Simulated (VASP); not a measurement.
# Match the bands to the compounds

BiTeBr and BiTeI in one structure type (P3m1), both computed with r²SCAN and spin–orbit coupling in VASP. They differ in one element alone, Br and I, which stand in one column of the periodic table. Each panel has its zero at its own valence-band top.

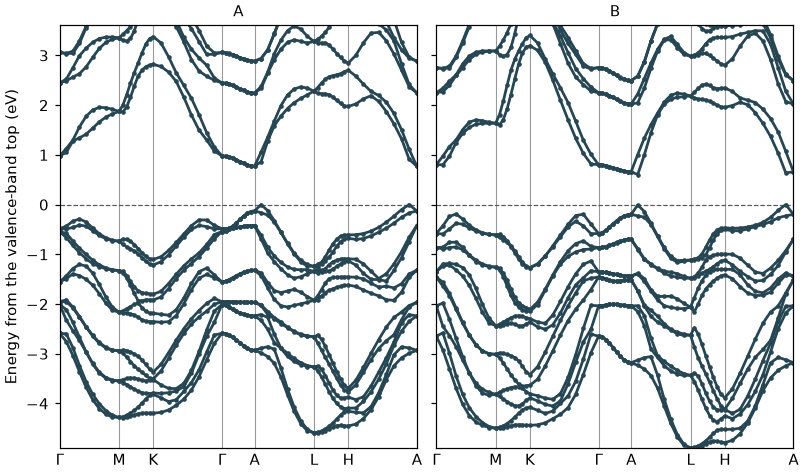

**Which panel shows which compound? The gap falls down the column in these runs.**

A is BiTeBr and B is BiTeI.

```
compound  a (Å)  gap on the path (eV)           kind                                     valence top                               conduction bottom
  BiTeBr   4.31                  0.77       indirect  between A and H (about 11 % of the way from A)                                               A
   BiTeI   4.34                  0.60  nearly direct  between A and H (about 11 % of the way from A)  between A and L (about 11 % of the way from A)
```

BiTeBr is indirect and BiTeI is nearly direct. Spin–orbit coupling is included.

Wall times of the underlying runs (VASP, SCF and bands, r2SCAN, spin-orbit, 3 atoms, k-mesh 6×6×4, cutoff 350 eV), on shared hosts:

| formula | hardware | wall time |
| --- | --- | --- |
| BiTeBr | 4 MPI ranks of Intel Xeon Platinum 8375C at 2.90GHz (Ice Lake) | 10 min |
| BiTeI | 4 MPI ranks of AMD EPYC 9R45 (Zen 5) | 6.4 min |
